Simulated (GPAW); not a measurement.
# Near-edge structure at the K K edge of K2S (Cmcm), part 2 of 5

What does one-electron theory with a core hole give for the K K edge of K2S (Cmcm)?

GPAW 26.7.0; X-ray absorption from dipole matrix elements to empty bands, plane-wave PAW RPBE.

So far. Step 2 (The field without a hole): The mesh shows a gap of 3.05 eV, so the hole is first treated in a charged cell, without the excited electron. Step 3 (Spectrum without a core hole, K atom 1): Main maxima below 28 eV (height): 3.6 eV (2.17), 9.3 eV (0.88), 16.3 eV (1.39) and 24.3 eV (0.97). A K edge sees empty p states on the absorber.

### Step 4. Spectrum without a core hole, K atom 3

Without a hole the spectrum is the empty density of states of the right symmetry on the absorber, weighted by matrix elements. It needs only the small cell and serves as the baseline. The data set with a hole of occupation 0 only carries the core orbital.

The absorber has 1 S at 2.77 Å, 2 S at 3.02 Å and 2 S at 3.26 Å (distorted trigonal bipyramidal, site symmetry m2m).

The input, xas.py:

```python
import numpy as np
from ase import Atoms
from ase.parallel import parprint, paropen
from gpaw import GPAW, PW, FermiDirac, Mixer, MixerDif, setup_paths
from gpaw.test import gen
setup_paths.insert(0, '.')
gen('K', name='nch1s', xcname='RPBE', corehole=(1, 0, 0), write_xml=True)
from gpaw.mpi import world
world.barrier()

atoms = Atoms('K4S2',
    cell=[[2.54698, -4.3858, 0],
     [2.54698, 4.3858, 0],
     [0, 0, 6.5294]],
    scaled_positions=[[0, 0, 0.5],
     [0, 0, 0],
     [0.657, 0.343, 0.75],
     [0.343, 0.657, 0.25],
     [0.341, 0.659, 0.75],
     [0.659, 0.341, 0.25]],
    pbc=True)
atoms.calc = calc = GPAW(legacy_gpaw=True, mode=PW(430), xc='RPBE', setups={2: 'nch1s'},
    kpts={'size': (6, 6, 4), 'gamma': True}, occupations=FermiDirac(0.02),
    charge=0, mixer=Mixer(0.1, 5, 50), maxiter=150,
    convergence={'density': 0.0001}, txt='scf.txt')
energy = atoms.get_potential_energy() + calc.get_reference_energy()
ef = calc.get_fermi_level()
out = dict(energy=energy, fermi=ef, forces=atoms.get_forces().tolist())
parprint(f'all-electron energy {energy:.4f} eV, Fermi level {ef:.4f} eV')
ev = np.array([[calc.get_eigenvalues(k, s) for k in range(len(calc.get_ibz_k_points()))] for s in range(calc.get_number_of_spins())])
out['homo'], out['lumo'], out['counts'] = ev[ev < ef].max(), ev[ev > ef].min(), sorted(set((ev < ef).sum((0, 2)).tolist()))
out['filled'] = (ev[:, 0] < ef).sum(1).tolist()

from ase.units import Ha
from gpaw.xas import dipole_matrix_elements
nb = int(calc.get_number_of_electrons() / 2) + 90
top, nb = nb, nb + 8 + nb // 12
nscf = calc.fixed_density(kpts={'size': (5, 5, 4), 'gamma': True}, nbands=nb,
    convergence={'bands': top, 'eigenstates': 1e-5}, maxiter=60, txt='nscf.txt')
cell = atoms.cell.array
ops = [cell.T @ U.T @ np.linalg.inv(cell.T) for U in nscf.wfs.kd.symmetry.op_scc]
filled = [24]  # bands filled in the ground state, by spin
E = np.arange(-25, 34, 0.1)
fwhm = np.interp(E, [4, 25], [0.9, 3.5])
Y, X, zero, highest = 0, 0, 1e9, 1e9
for spin in range(nscf.get_number_of_spins()):
    wfs = nscf.wfs
    A = dipole_matrix_elements(wfs.setups[2])
    eps = np.zeros((wfs.kd.nibzkpts, nb))
    d = np.zeros((3, A.shape[1], wfs.kd.nibzkpts, nb), complex)
    for kpt in wfs.kpt_u:
        if kpt.s == spin and 2 in kpt.P_ani:
            eps[kpt.k] = kpt.eps_n * Ha
            d[:, :, kpt.k] = (kpt.weight * wfs.nspins / 2) ** 0.5 * np.inner(A, kpt.P_ani[2])
    world.sum(eps)
    world.sum(d)
    T = np.einsum('amkn,bmkn->abkn', d, d.conj()).real
    T = sum(np.einsum('ai,ijkn,bj->abkn', R, T, R) for R in ops) / len(ops)
    empty = np.ones_like(eps, bool) & (np.arange(nb) >= filled[spin])
    zero, highest = min(zero, eps[empty].min()), min(highest, eps[:, top - 1].min())
    lines = [(eps, T, empty)] if spin == 0 else lines + [(eps, T, empty)]
for eps, T, empty in lines:
    f = np.einsum('aakn->akn', T).reshape(3, -1)
    x = eps.ravel() - zero
    w = np.interp(x, E, fwhm) / 2.35482
    g = np.exp(-0.5 * ((E[:, None] - x) / w) ** 2) / (w * (2 * np.pi) ** 0.5)
    Y = Y + (f * empty.ravel()) @ g.T
    X = X + (f * ~empty.ravel()) @ g.T
out.update(E=E.round(2).tolist(), xas=Y.tolist(), xes=X.tolist(), zero=zero, valid=highest - zero, nk=len(eps), nb=nb)
for i in range(0, len(E), 10):
    parprint(f'{E[i]:7.2f}', *(f'{v:10.3e}' for v in Y[:, i]))
import json
with paropen('out.json', 'w') as f:
    json.dump(out, f)
```

Started as:

```console
$ OMP_NUM_THREADS=1 mpirun -n 4 gpaw python xas.py
```

Numbers of over 12 decimals in the logs are rounded to 6 here.

The log of the run:

```text
Input parameters:
  convergence: {density: 0.0001}
  kpts: {gamma: True,
         size: (6, 6, 4)}
  maxiter: 150
  mixer: {backend: pulay,
          beta: 0.1,
          method: separate,
          nmaxold: 5,
          weight: 50}
  mode: {ecut: 430.0,
         name: pw}
  occupations: {fixmagmom: False,
                name: fermi-dirac,
                width: 0.02}
  setups: {2: nch1s}
  xc: RPBE

Initialize ...

[...]
*p    :     0.307732
*d    :     0.000000
--------------------------------

Diagonalizing with gridspacing h=0.050

state   all-electron     PAW
-------------------------------
3s:      -1.301172    -1.301750
3p:      -0.692268    -0.693562
*d:                    0.006500
*f:                    0.048921
-------------------------------
all-electron energy -87286.1621 eV, Fermi level 4.9047 eV
[...]
32.00  1.152e-06  1.218e-06  1.049e-06
  33.00  1.220e-06  1.213e-06  1.105e-06
[key lines of the parts left out:]
Converged after 17 iterations.
Dipole moment: (0.000000, -0.000000, 0.000000) |e|*Ang
Free energy:    -16.693904
Fermi level: 4.90473
```

The job ended after 71 s (4 MPI ranks of Arm Neoverse V2, shared host; peak memory 0.34 GiB; 4.7 min of CPU time).

The K K spectrum, K atom 3, no core hole (energy from the lowest empty level; intensity scaled to a mean of 1 over the first 20 eV; polarised curves are means over the symmetry-equivalent atoms):

| E (eV) | isotropic | ε ∥ x | ε ∥ y | ε ∥ z |
| --- | --- | --- | --- | --- |
| -2.0 | 0.00 | 0.00 | 0.00 | 0.00 |
| -0.5 | 0.00 | 0.00 | 0.00 | 0.00 |
| 1.0 | 0.25 | 0.34 | 0.34 | 0.06 |
| 2.5 | 1.28 | 1.55 | 1.26 | 1.04 |
| 4.0 | 1.05 | 1.07 | 0.87 | 1.19 |
| 5.5 | 0.63 | 0.52 | 0.38 | 0.99 |
| 7.0 | 0.96 | 1.19 | 0.76 | 0.92 |
| 8.5 | 0.99 | 0.76 | 0.94 | 1.26 |
| 10.0 | 0.88 | 0.69 | 0.92 | 1.04 |
| 11.5 | 1.10 | 1.10 | 1.40 | 0.80 |
| 13.0 | 1.19 | 1.23 | 1.33 | 1.02 |
| 14.5 | 1.29 | 1.54 | 1.36 | 0.96 |
| 16.0 | 1.27 | 1.44 | 1.24 | 1.14 |
| 17.5 | 1.17 | 1.01 | 0.85 | 1.66 |
| 19.0 | 1.08 | 0.95 | 0.88 | 1.41 |
| 20.5 | 1.14 | 1.21 | 1.13 | 1.08 |
| 22.0 | 1.18 | 1.26 | 1.27 | 1.01 |
| 23.5 | 1.10 | 1.14 | 1.24 | 0.93 |
| 25.0 | 1.02 | 1.02 | 1.18 | 0.88 |
| 26.5 | 1.04 | 1.00 | 1.19 | 0.95 |
| 28.0 | 1.05 | 0.98 | 1.16 | 1.00 |

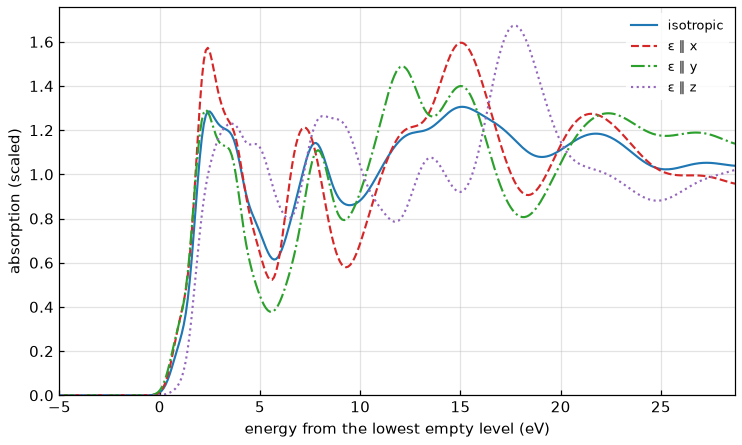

The K K edge, K atom 3, no core hole: main maxima at 2.5, 15.1 and 21.7 eV.

Main maxima below 28 eV (height): 2.5 eV (1.28), 7.8 eV (1.14), 15.1 eV (1.31) and 21.7 eV (1.18). 

The same matrix elements for filled bands give the K K emission of K atom 3 (ground-state approximation; energy from the lowest empty level, largest value 1):

| E (eV) | emission |
| --- | --- |
| -24.0 | 0.00 |
| -22.5 | 0.00 |
| -21.0 | 0.00 |
| -19.5 | 0.00 |
| -18.0 | 0.00 |
| -16.5 | 0.40 |
| -15.0 | 0.06 |
| -13.5 | 0.02 |
| -12.0 | 0.00 |
| -10.5 | 0.00 |
| -9.0 | 0.00 |
| -7.5 | 0.00 |
| -6.0 | 0.00 |
| -4.5 | 0.01 |
| -3.0 | 0.00 |
| -1.5 | 0.00 |
| 0.0 | 0.00 |
| 1.5 | 0.00 |
| 3.0 | 0.00 |

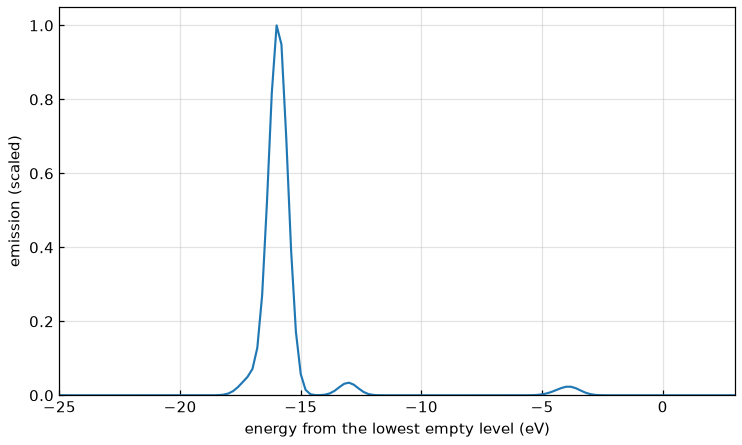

X-ray emission from the filled bands.

Emission maxima: -16.0 eV (1.00).

### Step 5. Reference energy of the supercell

The photon energy needs a difference of total energies, so the cell and mesh of the coming hole run are first run without a hole.

The input, scf.py:

```python
import numpy as np
from ase import Atoms
from ase.parallel import parprint, paropen
from gpaw import GPAW, PW, FermiDirac, Mixer, MixerDif, setup_paths
from gpaw.test import gen
setup_paths.insert(0, '.')
gen('K', name='nch1s', xcname='RPBE', corehole=(1, 0, 0), write_xml=True)
from gpaw.mpi import world
world.barrier()

atoms = Atoms('K12S6',
    cell=[[2.54698, 4.3858, -6.5294],
     [2.54698, -4.3858, -6.5294],
     [-5.09396, 0, -6.5294]],
    scaled_positions=[[0.83333333, 0.83333333, 0.83333333],
     [0.16666667, 0.16666667, 0.16666667],
     [0.5, 0.5, 0.5],
     [0, 0, 0],
     [0.33333333, 0.33333333, 0.33333333],
     [0.66666667, 0.66666667, 0.66666667],
     [0.75966667, 0.07366667, 0.41666667],
     [0.093, 0.407, 0.75],
     [0.42633333, 0.74033333, 0.08333333],
     [0.24033333, 0.92633333, 0.58333333],
     [0.57366667, 0.25966667, 0.91666667],
     [0.907, 0.593, 0.25],
     [0.07566667, 0.75766667, 0.41666667],
     [0.409, 0.091, 0.75],
     [0.74233333, 0.42433333, 0.08333333],
     [0.92433333, 0.24233333, 0.58333333],
     [0.25766667, 0.57566667, 0.91666667],
     [0.591, 0.909, 0.25]],
    pbc=True)
atoms.calc = calc = GPAW(legacy_gpaw=True, mode=PW(430), xc='RPBE', setups={0: 'nch1s'},
    kpts={'size': (3, 3, 3), 'gamma': True}, occupations=FermiDirac(0.02),
    charge=0, mixer=Mixer(0.1, 5, 50), maxiter=150,
    convergence={'density': 0.0001}, txt='scf.txt')
energy = atoms.get_potential_energy() + calc.get_reference_energy()
ef = calc.get_fermi_level()
out = dict(energy=energy, fermi=ef, forces=atoms.get_forces().tolist())
parprint(f'all-electron energy {energy:.4f} eV, Fermi level {ef:.4f} eV')
ev = np.array([[calc.get_eigenvalues(k, s) for k in range(len(calc.get_ibz_k_points()))] for s in range(calc.get_number_of_spins())])
out['homo'], out['lumo'], out['counts'] = ev[ev < ef].max(), ev[ev > ef].min(), sorted(set((ev < ef).sum((0, 2)).tolist()))
out['filled'] = (ev[:, 0] < ef).sum(1).tolist()
import json
with paropen('out.json', 'w') as f:
    json.dump(out, f)
```

Started as:

```console
$ OMP_NUM_THREADS=1 mpirun -n 4 gpaw python scf.py
```

The log of the run:

```text
Input parameters:
  convergence: {density: 0.0001}
  kpts: {gamma: True,
         size: (3, 3, 3)}
  maxiter: 150
  mixer: {backend: pulay,
          beta: 0.1,
          method: separate,
          nmaxold: 5,
          weight: 50}
  mode: {ecut: 430.0,
         name: pw}
  occupations: {fixmagmom: False,
                name: fermi-dirac,
                width: 0.02}
  setups: {0: nch1s}
  xc: RPBE

Initialize ...

[...]
3s(2) :    -1.301172     0.977342
4s(1) :    -0.083667     0.996825
3p(6) :    -0.692268     0.725207
*p    :     0.307732
*d    :     0.000000
--------------------------------

Diagonalizing with gridspacing h=0.050

state   all-electron     PAW
-------------------------------
3s:      -1.301172    -1.301750
3p:      -0.692268    -0.693562
*d:                    0.006500
*f:                    0.048921
-------------------------------
all-electron energy -261858.4887 eV, Fermi level 4.9048 eV
[key lines of the parts left out:]
Converged after 17 iterations.
Dipole moment: (0.000000, -0.000000, 0.000000) |e|*Ang
Free energy:    -50.085061
Fermi level: 4.90481
```

It took 88 s on 4 MPI ranks; peak memory 0.38 GiB.

Reference energy: -261858.489 eV with the cores included.

(Part 2 of 5 ends here.)

[Banner, clock and machine lines of the logs are left out without a mark of their own.]

[Logs are printed without paths, hosts, clocks, repeated set-up lines and the standing remarks that a program may print on its own settings, such as how far it seeks lower states.]

[Hosts, paths, dates, database ids (printed as entryN), source tags and the programs' standing remarks are cut or masked in the printed files.]

[Lists of maxima count a maximum above −3 eV only where it reaches 4 % of the highest in the window and stands out from its surroundings by 2 % of it (1.5 % where it reaches 55 %); shoulders and weaker maxima are passed over, and of the rest the first, up to two pre-edge ones and the few strongest are named.]
